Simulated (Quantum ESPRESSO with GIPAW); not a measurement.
# ¹⁹F powder pattern of LiHF₂ at rest

LiHF₂ in the trigonal space group R3̄m. The magnetic shielding tensors come from a GIPAW calculation (PBE, Quantum ESPRESSO), after the atoms had been relaxed in the given cell. The plot shows what the F site would give in a powder that doesn't spin, from the shielding tensor alone; couplings to other nuclei are left out, and 1.5 ppm of broadening is added. No reference line is used, so all values count from the isotropic shift.

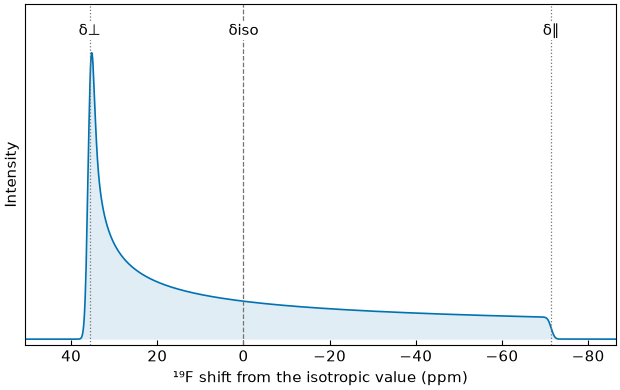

Each F atom has one H and three Li at 1.14 to 1.99 Å. Two of the three principal shifts coincide, so the pattern has one high edge at δ⊥ = 35.7 ppm, where the field lies across the unique axis, and runs out at δ∥ = −71.4 ppm, where it lies along it. Far more crystallites have the axis across the field than along it, which is why the edge at δ⊥ is the high one. The span is 107.1 ppm. Fast spinning at the magic angle would gather all this into one line at zero, the mean of the three. The most shielded direction (δ₃₃) points along the short bond to H. Whether LiHF₂ takes this structure at room conditions isn't tested here.

Measured cost of this study's runs, whether or not they are used above (PBE, LiHF2, 4 atoms, k-mesh 6×6×6, cutoff 55 Ry), all on 2 MPI ranks of Arm Neoverse V1, shared host:

| program | run | wall time |
| --- | --- | --- |
| Quantum ESPRESSO's pw.x | SCF | 14 s |
| Quantum ESPRESSO's gipaw.x | NMR shieldings | 3.7 min |

Each time is that of one step. Some steps read the files of earlier runs, which need not all be listed here.

[This study's Quantum ESPRESSO runs used a patched development version (8.0dev).]
